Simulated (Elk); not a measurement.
## Double counting and the size of U in CmPd3

Aim: see how the moments of CmPd3 follow the form and size of the Hubbard term.

Program: Elk 11.2.3 (patched build). Level of theory: LDA (von Barth-Hedin); all-electron APW+lo, Dirac cores, scalar-relativistic bands with second-variational spin-orbit coupling. Results are calculated unless marked as measured.

## Step 1: The starting structure

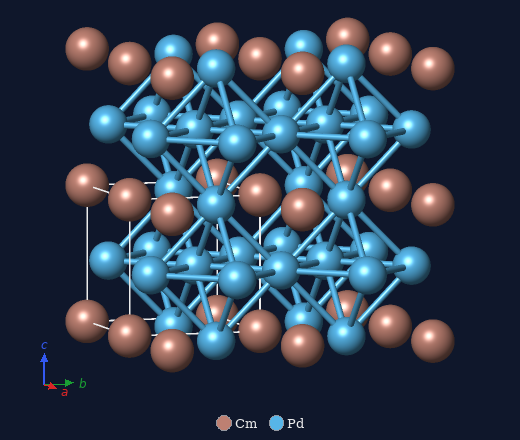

The cell as given, slightly off an axis (curium pink, palladium blue). 2×2×2 cells are drawn. Some periodic images of atoms are drawn too.

As a file:

```cif
data_structure
_symmetry_space_group_name_H-M 'P 1'
_symmetry_Int_Tables_number 1
_cell_length_a 4.1470
_cell_length_b 4.1470
_cell_length_c 4.1470
_cell_angle_alpha 90.000
_cell_angle_beta 90.000
_cell_angle_gamma 90.000
_cell_volume 71.32
loop_
_atom_site_label
_atom_site_type_symbol
_atom_site_fract_x
_atom_site_fract_y
_atom_site_fract_z
_atom_site_occupancy
Cm1 Cm 0.00000 0.00000 0.00000 1
Pd2 Pd 0.00000 0.50000 0.50000 1
Pd3 Pd 0.50000 0.00000 0.50000 1
Pd4 Pd 0.50000 0.50000 0.00000 1
```

The settings of this session are not all sound (see the inputs), so it shows what such settings give, not the properties of the crystal.

## Step 2: No U

The run without a Hubbard term is the reference.

Moments are seeded by fields in the spheres (the last three columns under atoms), set against the wanted direction and reduced each loop.

Contents of elk.in:

```
tasks
  0
  15

xctype
  5

rgkmax
  7.0

nempty
  10

swidth
  0.001

reducebf
  0.7

epsengy
  1e-05

maxscl
  150

lmaxi
  3

spincore
  .true.

spinorb
  .true.

cmagz
  .true.

spinpol
  .true.

sppath
  './'

avec
  7.83669423882 0.00000000000 0.00000000000
  0.00000000000 7.83669423882 0.00000000000
  0.00000000000 0.00000000000 7.83669423882

atoms
  2
  'Cm.in'
  1
  0.0000000000 0.0000000000 0.0000000000   0.000000 0.000000 -0.750000
  'Pd.in'
  3
  0.0000000000 0.5000000000 0.5000000000   0.000000 0.000000 0.000000
  0.5000000000 0.0000000000 0.5000000000   0.000000 0.000000 0.000000
  0.5000000000 0.5000000000 0.0000000000   0.000000 0.000000 0.000000

ngridk
  6 6 6
```

Started as:

```console
$ OMP_NUM_THREADS=16 elk
```

Numbers of over 12 decimals in the logs are rounded to 6 here.

Log:

```text
Warning(chksvso): spin-orbit splittings by the second variation are low [figures from our tests cut]: local-orbitals by j (lorbdm 7 and 8, zora) mend levels alone
Warning(init1): few empty states an atom for a second variation :    10.00000000
 they are its basis, with spin, DFT+U, afieldc (12 by default), in Hartree-Fock and RDMFT; 30 and more for pressures

--- INFO.OUT ---
┌─────────────────────────┐
│ Elk code version 11.2.3 │
└─────────────────────────┘

All units are atomic (Hartree, Bohr, etc.)

┌─────────────────────────────────────────────────┐
│ Ground-state run starting from atomic densities │
└─────────────────────────────────────────────────┘

Lattice vectors :
   7.836694239       0.000000000       0.000000000
   0.000000000       7.836694239       0.000000000
   0.000000000       0.000000000       7.836694239

Species : 1 (Cm)
 parameters loaded from : Cm.in
 name : curium
 nuclear charge    :   -96.00000000
 electronic charge :    96.00000000
 atomic mass :    450253.4561
 muffin-tin radius :    2.941810521
 number of radial points in muffin-tin :    797
 inner part over the whole radius :   0.9873679376E-02
 number on inner part of muffin-tin    :    574
 approximate nuclear radius :   0.1109296213E-03
 number of mesh points to nuclear radius :    305
 atomic positions (lattice), magnetic fields (Cartesian) :
  1 :   0.00000000  0.00000000  0.00000000    0.00000000  0.00000000 -0.75000000

Species : 2 (Pd)
 parameters loaded from : Pd.in
 name : palladium
 nuclear charge    :   -46.00000000
 electronic charge :    46.00000000
 atomic mass :    193991.7927
 muffin-tin radius :    2.549569118
 number of radial points in muffin-tin :    497
 inner part over the whole radius :   0.9684691678E-02
 number on inner part of muffin-tin    :    353
 approximate nuclear radius :   0.8586907259E-04
 number of mesh points to nuclear radius :    177
 atomic positions (lattice), magnetic fields (Cartesian) :
  1 :   0.00000000  0.50000000  0.50000000    0.00000000  0.00000000  0.00000000
  2 :   0.50000000  0.00000000  0.50000000    0.00000000  0.00000000  0.00000000
  3 :   0.50000000  0.50000000  0.00000000    0.00000000  0.00000000  0.00000000

Total number of atoms per unit cell :    4
Total muffin-tin volume :    314.9051805
 ratio of muffin-tin to unit cell volume :   0.6543062942

Spin treatment :
 spin-polarised
 spin-orbit coupling
 spin-polarised core states
 global magnetic field (Cartesian) :    0.000000000       0.000000000       0.000000000
 collinear magnetisation in z-direction

Number of Bravais lattice symmetries :   48
Number of crystal symmetries         :    8
Crystal has inversion symmetry
Real symmetric eigensolver will be used

k-point grid :      6     6     6
k-point offset :    0.000000000       0.000000000       0.000000000
k-point set is reduced with full crystal symmetry group
Total number of k-points :       44

Muffin-tin radius times maximum |G+k| :    7.000000000
 using average radius
Maximum |G+k| for APW functions       :    2.643874486
Maximum (1/2)|G+k|²                   :    3.495036149
Maximum |G| for potential and density :    12.00000000
Constant for pseudocharge density :    9
 order of it for each species :   16  16
 order of it for pair densities of each species (exact exchange by exxq0 0: 16) :   12   9
Radial integration step length :    1

G-vector grid sizes :     30    30    30
Number of G-vectors :    13997

Maximum angular momentum used for
 APW functions            :    8
 outer part of muffin-tin :    6
 inner part of muffin-tin :    3

Number of empty states         :     40
Total number of valence states :    154
Total number of core states    :    162

Third-order local-orbitals added for an l without core states : T
Total number of local-orbitals :     81

Exchange-correlation functional :      5     0     0
 von Barth-Hedin, J. Phys. C 5, 1629 (1972)
 gradient requirement :    0
 local density approximation (LDA)

Smearing type :    3
 Fermi-Dirac
Smearing width :   0.1000000000E-02
Effective electronic temperature (K) :    315.7750248

Mixing type :    3
 Broyden mixing, J. Phys. A: Math. Gen. 17, L317 (1984)

Kohn-Sham potential initialised from atomic data

┌──────────────────────────────┐
│ Self-consistent loop started │
└──────────────────────────────┘

┌─────────────────┐
│ Loop number : 1 │
└─────────────────┘

Energies :
 Fermi                       :     0.152469
 sum of occupied eigenvalues :     -28919.984583325
 electron kinetic            :      55246.629725047
 core electron kinetic       :      54530.613495215
 Coulomb                     :     -100798.34082685
 Coulomb potential           :     -82813.809788106
 nuclear-nuclear             :     -4274.1160864826
 electron-nuclear            :     -110349.35833786
 Hartree                     :      13825.133597490
 Madelung                    :     -59391.435932795
 xc potential                :     -1352.6013454007
 xc effective B-field        :    -0.72801128070322E-01
 external B-field            :      0.000000
 exchange                    :     -897.16107058054
 correlation                 :     -27.113938258215
 electron entropic           :    -0.10197698122670E-02
 total energy                :     -46475.987130410
 (external B-field energy excluded from total)

Density of states at Fermi energy :    313.2005191
 (states/Hartree/unit cell)

Estimated indirect band gap :   0.9908500434E-04
 from k-point 24 to k-point 12
Estimated direct band gap   :   0.1280481659E-02
 at k-point 10

Charges :
 core                        :    162.0000000
 valence                     :    72.00000000
 interstitial                :    5.658415917
 muffin-tins (core leakage)
  species : 1 (Cm)
   atom 1                    :    99.46816876     (  0.4891576880E-04)
  species : 2 (Pd)
   atom 1                    :    42.95167898     ( -0.1103777053E-04)
   atom 2                    :    42.95167898     ( -0.1103777053E-04)
   atom 3                    :    42.97005735     ( -0.1103777053E-04)
 total in muffin-tins        :    228.3415841
 total calculated charge     :    233.9975218
 total charge                :    234.0000000
 error                       :   0.2478150844E-02

Moments :
 interstitial                :   0.6734670279E-01
 muffin-tins
  species : 1 (Cm)
   atom 1                    :    2.950241931
  species : 2 (Pd)
   atom 1                    :   0.1667247842
   atom 2                    :   0.1667247842
   atom 3                    :   0.1471036839
 total in muffin-tins        :    3.430795183
 total moment                :    3.498141886

[... earlier loops left out ...]

┌──────────────────┐
│ Loop number : 26 │
└──────────────────┘

Energies :
 Fermi                       :     0.262954
 sum of occupied eigenvalues :     -28900.968342005
 electron kinetic            :      55254.568831834
 core electron kinetic       :      54536.808177920
 Coulomb                     :     -100811.08907657
 Coulomb potential           :     -82928.753376798
 nuclear-nuclear             :     -4274.1160864826
 electron-nuclear            :     -110262.40390124
 Hartree                     :      13725.430911153
 Madelung                    :     -59346.712388166
 xc potential                :     -1226.4058261952
 xc effective B-field        :    -0.377968
 external B-field            :      0.000000
 exchange                    :     -898.29934815121
 correlation                 :     -27.126537055916
 electron entropic           :    -0.33445472857731E-03
 total energy                :     -46481.946464393
 (external B-field energy excluded from total)

Density of states at Fermi energy :    104.6040910
 (states/Hartree/unit cell)

Estimated indirect band gap :   0.1161742453E-02
 from k-point 30 to k-point 17
Estimated direct band gap   :   0.5066681536E-02
 at k-point 24

Charges :
 core                        :    162.0000000
 valence                     :    72.00000000
 interstitial                :    4.570734000
 muffin-tins (core leakage)
  species : 1 (Cm)
   atom 1                    :    94.45722485     (  0.4700440167E-04)
  species : 2 (Pd)
   atom 1                    :    44.99097687     ( -0.1103829258E-04)
   atom 2                    :    44.99097687     ( -0.1103829258E-04)
   atom 3                    :    44.99008741     ( -0.1103829363E-04)
 total in muffin-tins        :    229.4292660
 total calculated charge     :    233.9974711
 total charge                :    234.0000000
 error                       :   0.2528923198E-02

Moments :
 interstitial                :   0.6419667421E-01
 muffin-tins
  species : 1 (Cm)
   atom 1                    :    6.292258882
  species : 2 (Pd)
   atom 1                    :   0.3495813594E-01
   atom 2                    :   0.3495813594E-01
   atom 3                    :   0.3569485678E-01
 total in muffin-tins        :    6.397870011
 total moment                :    6.462066685

┌──────────────────────────────┐
│ Self-consistent loop stopped │
└──────────────────────────────┘

Wrote STATE.OUT
```

Run time: 2.6 min. Hardware: 16 threads of Arm Neoverse N1, shared host; peak memory 1.5 GiB.

Spin moment in the muffin-tin sphere by atom:

```
atom  spin moment in the muffin-tin sphere (μB)
 Cm1                                       6.29
 Pd2                                       0.03
 Pd3                                       0.03
 Pd4                                       0.04
```

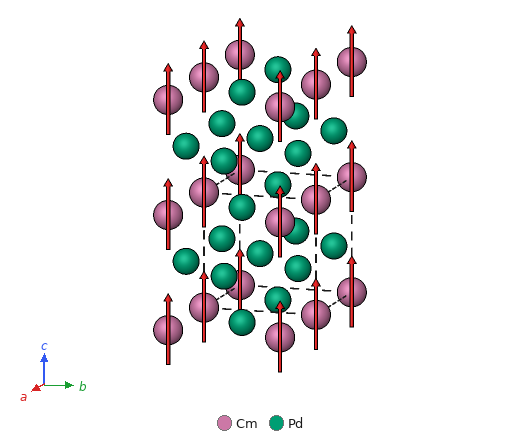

Spin moment in the muffin-tin sphere as arrows, the longest 6.29 μB. Up and down stand for the sign. Arrows give size and sign along the axis of quantisation, drawn up and down the page. 2×1×2 cells are drawn. Some periodic images of atoms are drawn too.

Read from the output:

```
density of states at the Fermi level : 3.844 states/eV/cell
moment between the spheres           : 0.06420 μB
magnetization                        : 6.462 μB
final state                          : ferromagnetic
```

After 26 cycles the largest moment stands at 6.29 μB.

Orbital moment <L> in the sphere by atom:

| atom | x (μB) | y (μB) | z (μB) | size |
| --- | --- | --- | --- | --- |
| Cm1 | 0.000 | 0.000 | 0.218 | 0.218 |
| Pd2 | 0.000 | 0.000 | 0.007 | 0.007 |
| Pd3 | 0.000 | 0.000 | 0.007 | 0.007 |
| Pd4 | 0.000 | 0.000 | 0.011 | 0.011 |

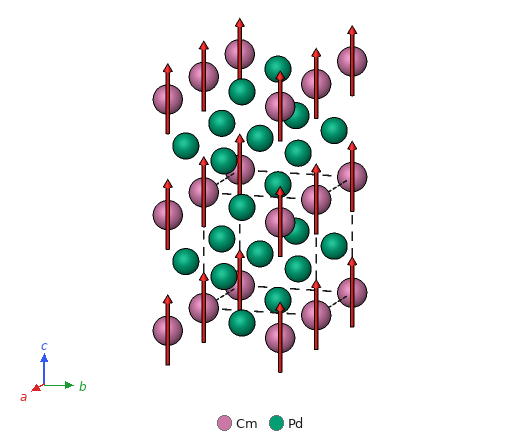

Orbital moment <L> in the sphere as arrows, the longest 0.218 μB. 2×1×2 cells are drawn. Some periodic images of atoms are drawn too.

## Step 3: U = 4.00 eV, J = 0.50 eV on Cm f (fully localised)

Fully localised double counting pushes orbitals towards full or empty, which suits localised shells.

elk.in: that of step 2 with these lines changed.

```diff
@@ -3,2 +3,4 @@
   15
+  33
+  73
 
@@ -40,2 +42,5 @@
 
+tmwrite
+  .true.
+
 sppath
@@ -61 +66,12 @@
   6 6 6
+
+dft+u
+  1 1
+  1 3 0.146997 0.018375
+
+plot3d
+  0 0 0
+  1 0 0
+  0 1 0
+  0 0 1
+  21 21 21
```

Started as:

```console
$ OMP_NUM_THREADS=16 elk
```

Log:

```text
Warning(gndstate): forces or DFT+U at lmaxo under 8 : 6
  [figures from our tests cut]: type lmaxo 8 and lmaxapw 10
Warning(init1): few empty states an atom for a second variation :    10.00000000
 they are its basis, with spin, DFT+U, afieldc (12 by default), in Hartree-Fock and RDMFT; 30 and more for pressures
Warning(chksvso): spin-orbit splittings by the second variation are low [figures from our tests cut]: local-orbitals by j (lorbdm 7 and 8, zora) mend levels alone

--- INFO.OUT ---
┌─────────────────────────┐
│ Elk code version 11.2.3 │
└─────────────────────────┘

All units are atomic (Hartree, Bohr, etc.)

┌─────────────────────────────────────────────────┐
│ Ground-state run starting from atomic densities │
└─────────────────────────────────────────────────┘

Lattice vectors :
   7.836694239       0.000000000       0.000000000
   0.000000000       7.836694239       0.000000000
   0.000000000       0.000000000       7.836694239

Species : 1 (Cm)
 muffin-tin radius :    2.941810521
 atomic positions (lattice), magnetic fields (Cartesian) :
  1 :   0.00000000  0.00000000  0.00000000    0.00000000  0.00000000 -0.75000000

Species : 2 (Pd)
 muffin-tin radius :    2.549569118
 atomic positions (lattice), magnetic fields (Cartesian) :
  1 :   0.00000000  0.50000000  0.50000000    0.00000000  0.00000000  0.00000000
  2 :   0.50000000  0.00000000  0.50000000    0.00000000  0.00000000  0.00000000
  3 :   0.50000000  0.50000000  0.00000000    0.00000000  0.00000000  0.00000000

Total number of atoms per unit cell :    4
Total muffin-tin volume :    314.9051805
 ratio of muffin-tin to unit cell volume :   0.6543062942

Spin treatment :
 spin-polarised
 spin-orbit coupling
 spin-polarised core states
 global magnetic field (Cartesian) :    0.000000000       0.000000000       0.000000000
 collinear magnetisation in z-direction

Number of Bravais lattice symmetries :   48
Number of crystal symmetries         :    8
Crystal has inversion symmetry
Real symmetric eigensolver will be used

k-point grid :      6     6     6
k-point offset :    0.000000000       0.000000000       0.000000000
k-point set is reduced with full crystal symmetry group
Total number of k-points :       44

Muffin-tin radius times maximum |G+k| :    7.000000000
 using average radius
Maximum |G+k| for APW functions       :    2.643874486
Maximum (1/2)|G+k|²                   :    3.495036149
Maximum |G| for potential and density :    12.00000000
Constant for pseudocharge density :    9
 order of it for each species :   16  16
 order of it for pair densities of each species (exact exchange by exxq0 0: 16) :   12   9
Radial integration step length :    1

G-vector grid sizes :     30    30    30
Number of G-vectors :    13997

Maximum angular momentum used for
 APW functions            :    8
 outer part of muffin-tin :    6

Number of empty states         :     40
Total number of valence states :    154
Total number of core states    :    162

Third-order local-orbitals added for an l without core states : T
Total number of local-orbitals :     81

Exchange-correlation functional :      5     0     0
 von Barth-Hedin, J. Phys. C 5, 1629 (1972)
 gradient requirement :    0
 local density approximation (LDA)

DFT+U calculation
 fully localised limit (FLL)
 see Phys. Rev. B 52, R5467 (1995)
 species : 1 (Cm), l = 3, U =   0.14699700, J =   0.01837500

Smearing type :    3
 Fermi-Dirac
Smearing width :   0.1000000000E-02
Effective electronic temperature (K) :    315.7750248

Mixing type :    3
 Broyden mixing, J. Phys. A: Math. Gen. 17, L317 (1984)

Kohn-Sham potential initialised from atomic data

┌──────────────────────────────┐
│ Self-consistent loop started │
└──────────────────────────────┘

[... earlier loops left out ...]

┌──────────────────┐
│ Loop number : 76 │
└──────────────────┘

Energies :
 Fermi                       :     0.263982
 sum of occupied eigenvalues :     -28901.467591223
 electron kinetic            :      55254.185612371
 core electron kinetic       :      54536.692243862
 Coulomb                     :     -100811.17203164
 Coulomb potential           :     -82928.890037368
 nuclear-nuclear             :     -4274.1160864826
 electron-nuclear            :     -110262.38011774
 Hartree                     :      13725.324172580
 Madelung                    :     -59346.727012961
 xc potential                :     -1226.4245146629
 xc effective B-field        :    -0.338635
 external B-field            :      0.000000
 exchange                    :     -898.28075122173
 correlation                 :     -27.130348062939
 DFT+U                       :     0.459002
 electron entropic           :    -0.37378290268600E-03
 total energy                :     -46481.938890024
 (external B-field energy excluded from total)

Density of states at Fermi energy :    122.3155381
 (states/Hartree/unit cell)

Estimated indirect band gap :   0.2570781383E-03
 from k-point 23 to k-point 19
Estimated direct band gap   :   0.1118167655E-02
 at k-point 3

Charges :
 core                        :    162.0000000
 valence                     :    72.00000000
 interstitial                :    4.573957920
 muffin-tins (core leakage)
  species : 1 (Cm)
   atom 1                    :    94.42919544     (  0.4683138917E-04)
  species : 2 (Pd)
   atom 1                    :    44.99931902     ( -0.1103828788E-04)
   atom 2                    :    44.99931902     ( -0.1103828788E-04)
   atom 3                    :    44.99820860     ( -0.1103828795E-04)
 total in muffin-tins        :    229.4260421
 total calculated charge     :    233.9974604
 total charge                :    234.0000000
 error                       :   0.2539557798E-02

Moments :
 interstitial                :  -0.1550970897
 muffin-tins
  species : 1 (Cm)
   atom 1                    :   -5.983754239
  species : 2 (Pd)
   atom 1                    :  -0.3920120386E-01
   atom 2                    :  -0.3920120386E-01
   atom 3                    :  -0.4103393403E-01
 total in muffin-tins        :   -6.103190581
 total moment                :   -6.258287670

┌──────────────────────────────┐
│ Self-consistent loop stopped │
└──────────────────────────────┘

Warning : forces or DFT+U at lmaxo under 8 : 6

Wrote STATE.OUT
```

The job ended after 9.9 min (16 threads; peak memory 1.5 GiB; 2 h of CPU time).

Spin moment in the muffin-tin sphere by atom:

| atom | spin moment in the muffin-tin sphere (μB) |
| --- | --- |
| Cm1 | -5.98 |
| Pd2 | -0.04 |
| Pd3 | -0.04 |
| Pd4 | -0.04 |

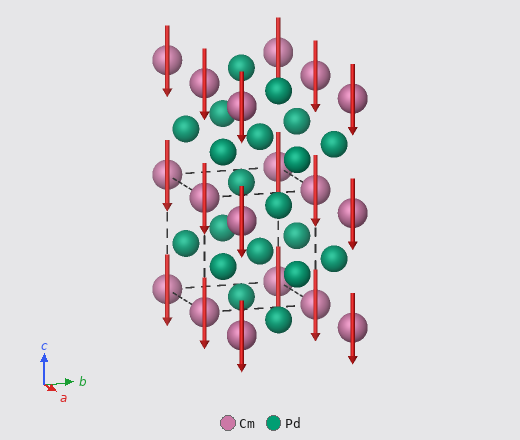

Spin moment in the muffin-tin sphere as arrows, the longest 5.98 μB. Up and down stand for the sign. Arrows give size and sign along the axis of quantisation, drawn up and down the page. 2×1×2 cells are drawn. Some periodic images of atoms are drawn too.

This step gave:

```yaml
density_of_states_at_the_fermi_level: 4.495 states/eV/cell
moment_between_the_spheres: -0.1551 μB
magnetization: -6.258 μB
final_state: ferromagnetic
```

The seeded moments ended reversed as a whole, which leaves the pattern as it was.

The largest spin moment is -0.31 μB from that of the first run.

Orbital moment <L> in the sphere by atom:

```
atom  x (μB)  y (μB)  z (μB)   size
 Cm1   0.000   0.000  -0.466  0.466
 Pd2   0.000   0.000  -0.002  0.002
 Pd3   0.000   0.000  -0.002  0.002
 Pd4   0.000   0.000   0.001  0.001
```

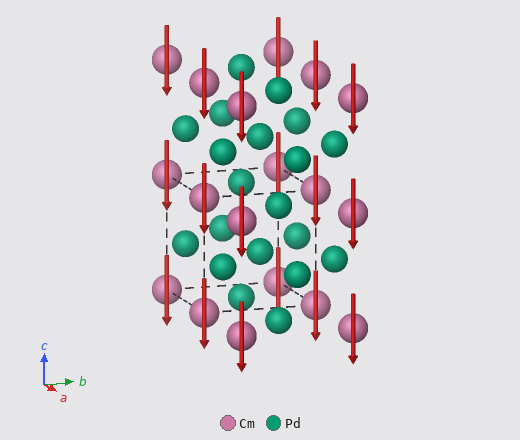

Orbital moment <L> in the sphere as arrows, the longest 0.466 μB. 2×1×2 cells are drawn. Some periodic images of atoms are drawn too.

FDU.OUT:

```text

   1   3 : species, l
  0.1469970000     : F^(0)
  0.2190218280     : F^(2)
  0.1463390288     : F^(4)
  0.1082670863     : F^(6)
  0.1469970000     : U
  0.1837500000E-01 : J
```

In eV, for the first corrected species: U = 4.00, J = 0.50.

Tensor moments of the density matrix of the first corrected atom (TENSMOM.OUT, the program's normalisation), largest first:

```csv
k,p,r,magnitude,energy (Ha)
0,0,0,7.073,-0.00237
0,1,1,5.799,-0.154
1,1,0,2.913,-0.0534
1,1,2,1.694,-0.0181
2,1,3,0.6282,-0.00229
1,0,1,0.2374,-3.5e-4
2,1,1,0.2361,-3.2e-4
3,1,4,0.1963,-1.8e-4
2,0,2,0.1464,6.4e-7
4,1,5,0.08127,-3.1e-5
```

Here k is the rank of the orbital part, p = 1 marks spin, 000 is the shell's charge, 011 its spin, 101 its orbital moment and 110 the spin–orbit term.

(Continued in part 2 of 2.)

[Logs and program files are shortened in this print: banners, set-up blocks, solver, clock and traceback lines can be left out without a mark of their own.]

[Logs are printed without paths, hosts, clocks, repeated set-up lines and the standing remarks that a program may print on its own settings, such as how far it seeks lower states.]

[Hosts, paths, dates, database ids (printed as entryN), source tags and the programs' standing remarks are cut or masked in the printed files.]

[Where a cell is said to come from a database of computed structures, the database is the Materials Project.]
